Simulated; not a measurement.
# The first electron to leave Ge²⁺

Aim: remove one electron from each of the outer sub-shells of Ge²⁺ ([Ar] 3d10 4s2) in turn, let the ion relax, and find the cheapest removal. The parent's configuration is the lowest that an earlier search found at this level.

The numbers are computed with a radial shooting solver on a logarithmic mesh, Libxc functionals (scalar-relativistic Kohn-Sham, LDA (Slater exchange, Perdew-Wang correlation), spin-polarised, spherical densities, finite nucleus; open shells are filled with parallel spins first), except any that are marked as measured or tabulated.

1 further run of the same task is left out (set aside as unsound or not needed).

**What was measured.**

From NIST: ionisation energy of Ge²⁺ 34.0576 eV.

The results are compared with them further down.

## 1. The system

| Property | Result |
| --- | --- |
| element | germanium (Z = 32) |
| charge | +2 |
| electrons | 30 |
| configuration | [Ar] 3d10 4s2 |
| nuclear rms radius | 4.0742 fm |

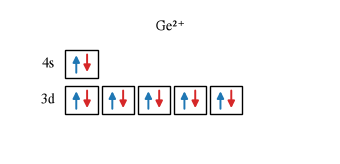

Outer shells as boxes.

In the logs a row gives level, spin channel, occupation and eigenvalue; Etot, Ekin, Encl (electron-nucleus), Eh (Hartree) and Exc are energies, all in hartree; err is the last residual, it the number of iterations.

## 2. The parent, Ge²⁺

From an earlier run at this level the parent has E = -2095.029019 hartree and these outer levels (eV):

| level | occupation | energy (eV) |
| --- | --- | --- |
| 1s | 2 | -10961.4 |
| 2s | 2 | -1389.5 |
| 2p | 6 | -1218.2 |
| 3s | 2 | -187.81 |
| 3p | 6 | -135.45 |
| 3d | 10 | -49.549 |
| 4s | 2 | -29.631 |

## 3. Remove 4s: [Ar] 3d10 4s1

Settings of this run:

```text
Z 32
configuration [Ar] 3d10 4s1
relativity scalar-relativistic
functional lda,pw
spin polarised
nucleus finite rms 4.0742 fm
c 137.035999084
```

Output:

```text
1s      1   1.0000        -403.35320757
2s      1   1.0000         -51.58113069
2p      1   3.0000         -45.28561024
3s      1   1.0000          -7.42012959
3p      1   3.0000          -5.49606364
3d      1   5.0000          -2.33598565
4s      1   1.0000          -1.52654750
1s      2   1.0000        -403.34956975
2s      2   1.0000         -51.57941898
2p      2   3.0000         -45.28369566
3s      2   1.0000          -7.41596361
3p      2   3.0000          -5.49091202
3d      2   5.0000          -2.32620339
4s      2   0.0000          -1.46863074
Etot -2093.7490527160294
Ekin 2130.92659367328
Encl -5013.1226996081505
Eh 864.1198848554936
Exc -75.6728316366523
err 5.176905263609458e-09
it 15
```

E − E(parent) = 34.830 eV.

## 4. Remove 3d: [Ar] 3d9 4s2

Input: that of step 3 with these lines changed.

```diff
@@ -1,3 +1,3 @@
 Z 32
-configuration [Ar] 3d10 4s1
+configuration [Ar] 3d9 4s2
 relativity scalar-relativistic
```

Output:

```text
1s      1   1.0000        -403.77685916
2s      1   1.0000         -52.06697750
2p      1   3.0000         -45.76387464
3s      1   1.0000          -7.82464618
3p      1   3.0000          -5.89141147
3d      1   5.0000          -2.70978673
4s      1   1.0000          -1.61307954
1s      2   1.0000        -403.77626822
2s      2   1.0000         -52.03480347
2p      2   3.0000         -45.73911375
3s      2   1.0000          -7.77453150
3p      2   3.0000          -5.84232846
3d      2   4.0000          -2.66160167
4s      2   1.0000          -1.60377525
Etot -2092.7957609358377
Ekin 2130.0445049824702
Encl -5000.546894881878
Eh 852.8111937190904
Exc -75.10456475552061
err 2.077806186260551e-09
it 14
```

E − E(parent) = 60.770 eV.

## 5. Remove 3p: [Ne] 3s2 3p5 3d10 4s2

Input: that of step 4 with these lines changed.

```diff
@@ -1,3 +1,3 @@
 Z 32
-configuration [Ar] 3d9 4s2
+configuration [Ne] 3s2 3p5 3d10 4s2
 relativity scalar-relativistic
```

Output:

```text
1s      1   1.0000        -404.00215919
2s      1   1.0000         -52.10535020
2p      1   3.0000         -45.82865464
3s      1   1.0000          -7.85963632
3p      1   3.0000          -5.92642683
3d      1   5.0000          -2.73230677
4s      1   1.0000          -1.61639143
1s      2   1.0000        -403.97419972
2s      2   1.0000         -52.08210539
2p      2   3.0000         -45.79855877
3s      2   1.0000          -7.79989554
3p      2   2.0000          -5.86823683
3d      2   5.0000          -2.68283610
4s      2   1.0000          -1.61042057
Etot -2089.6143198883447
Ekin 2126.7771646769274
Encl -4992.875418325984
Eh 851.4311340821264
Exc -74.94720032141407
err 2.3117640363107274e-09
it 14
```

E − E(parent) = 147.34 eV.

## 6. Remove 3s: [Ne] 3s1 3p6 3d10 4s2

Settings of this run:

```text
Z 32
configuration [Ne] 3s1 3p6 3d10 4s2
relativity scalar-relativistic
functional lda,pw
spin polarised
nucleus finite rms 4.0742 fm
c 137.035999084
```

Output:

```text
1s      1   1.0000        -403.99678868
2s      1   1.0000         -52.11407384
2p      1   3.0000         -45.82790566
3s      1   1.0000          -7.87075906
3p      1   3.0000          -5.93584369
3d      1   5.0000          -2.74180724
4s      1   1.0000          -1.61680500
1s      2   1.0000        -403.96244321
2s      2   1.0000         -52.08488761
2p      2   3.0000         -45.79931857
3s      2   0.0000          -7.80750220
3p      2   3.0000          -5.87594379
3d      2   5.0000          -2.69112346
4s      2   1.0000          -1.61167804
Etot -2087.6825357082016
Ekin 2124.665515420136
Encl -4988.710320262697
Eh 851.2707529802275
Exc -74.90848384586849
err 2.3655879455550148e-09
it 14
```

E − E(parent) = 199.91 eV.

## 7. Ion rearranged (move 4s to 4p after a removal): [Ar] 3d10 4p1

Settings of this run:

```text
Z 32
configuration [Ar] 3d10 4p1
relativity scalar-relativistic
functional lda,pw
spin polarised
nucleus finite rms 4.0742 fm
c 137.035999084
```

Output:

```text
1s      1   1.0000        -403.40974150
2s      1   1.0000         -51.63625776
2p      1   3.0000         -45.34075475
3s      1   1.0000          -7.47689454
3p      1   3.0000          -5.55237401
3d      1   5.0000          -2.38993569
4p      1   1.0000          -1.17053602
1s      2   1.0000        -403.40729366
2s      2   1.0000         -51.63523734
2p      2   3.0000         -45.33892168
3s      2   1.0000          -7.47402962
3p      2   3.0000          -5.54876981
3d      2   5.0000          -2.38286701
4p      2   0.0000          -1.11388166
Etot -2093.362294628916
Ekin 2130.521556276576
Encl -5010.777762032425
Eh 862.5022506454463
Exc -75.60833951851333
err 5.628972815496037e-09
it 15
```

E − E(parent) = 45.354 eV.

## 8. Results

| case | final configuration | Δ-SCF (eV) | −ε of the level emptied (eV) |
| --- | --- | --- | --- |
| remove 4s | [Ar] 3d10 4s1 | 34.830 | 29.631 |
| ion rearranged (move 4s to 4p after a removal) | [Ar] 3d10 4p1 | 45.354 | - |
| remove 3d | [Ar] 3d9 4s2 | 60.770 | 49.549 |
| remove 3p | [Ne] 3s2 3p5 3d10 4s2 | 147.34 | 135.45 |
| remove 3s | [Ne] 3s1 3p6 3d10 4s2 | 199.91 | 187.81 |

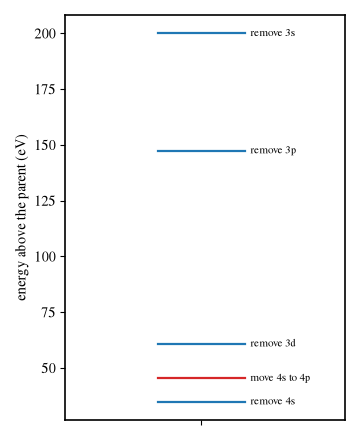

Cost of each removal (blue) and rearrangement (red).

In words: The 4s electron leaves first, at 34.830 eV; the next cheapest, 3d, costs 60.770 eV. 4s is also the highest occupied level of the parent. NIST lists 34.058 eV (measured), between the same two configurations. 

Run times: 6 timed runs behind this needed 0.18 to 0.2 s of wall time each (median 0.19 s), on one thread (processor not recorded).
